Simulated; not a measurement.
# NH₄H₂PO₄: the ¹⁷O central transition at 9.4 and 18.8 T

NH₄H₂PO₄ in the tetragonal space group I4̄2d. The field gradients at the nuclei come from a PBEsol calculation by the program. ¹⁷O has spin 5/2. Drawn is its central transition under fast spinning, to second order in the quadrupolar coupling, with 2.1 ppm of broadening; dotted lines mark the isotropic shift.

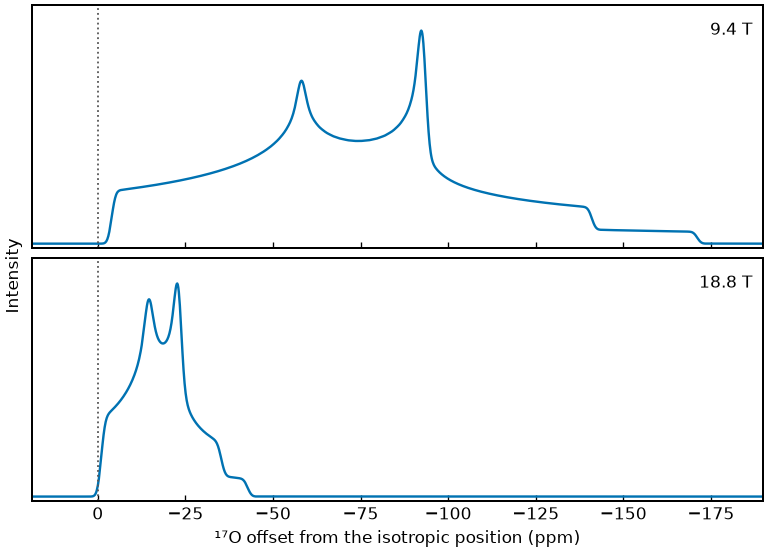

| site | neighbours | atoms in the computed cell | C_Q (MHz) | η |
| --- | --- | --- | --- | --- |
| O | one H and one P at 1.21 to 1.55 Å | 8 | 5.64 | 0.59 |

The steps and horns of the line aren't separate sites; they belong to crystallites turned differently against the field. The second-order effect pulls the line to the right of its isotropic position, the centre of gravity of O by 72.1 ppm at 9.4 T and by 18.0 ppm at 18.8 T. In ppm it falls with the square of the field, so the line also narrows by the same factor, 4.0.

Measured cost: 2.4 s on 8 threads of Arm Neoverse V1, shared host (SCF and fields at the nuclei, PBEsol, PH6NO4, 24 atoms, k-mesh 4×4×4, cutoff 420 eV).
